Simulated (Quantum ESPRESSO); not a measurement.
# Counting the atoms in a cell of SrAl₄

Strontium Aluminide (SrAl₄) in the tetragonal space group I4/mmm; a = 4.453 Å and c = 11.248 Å. The picture shows the structure after relaxing cell and atoms with PBE in Quantum ESPRESSO.

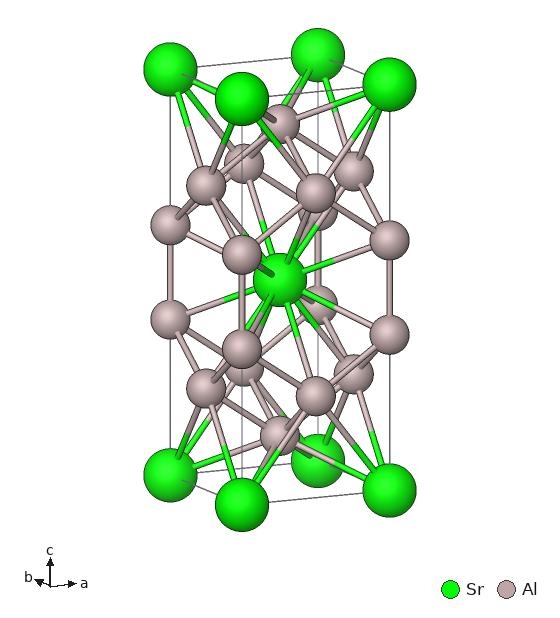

An atom on a face belongs half to this cell, one on an edge a quarter and one at a corner an eighth, since the neighbouring cells share it. That gives:

| element | place | drawn | share of each | atoms |
| --- | --- | --- | --- | --- |
| Sr | at a corner | 8 | 1/8 | 1 |
| Sr | inside | 1 | 1 | 1 |
| Al | on an edge | 8 | 1/4 | 2 |
| Al | on a face | 8 | 1/2 | 4 |
| Al | inside | 2 | 1 | 2 |

So the cell holds 2 Sr and 8 Al, which is two formula units of SrAl₄.

Its volume is 223.07 Å³ and the atoms in it weigh 391.09 u, so the density is 391.09 × 1.6605 / 223.07 = 2.91 g/cm³.

Measured cost: 2.6 min on 8 MPI ranks of Arm Neoverse V2, shared host (Quantum ESPRESSO's pw.x, cell relaxation, PBE, SrAl4, 5 atoms, k-mesh 8×8×8, cutoff 612.3 eV).

[This study's Quantum ESPRESSO runs used version 7.5.]
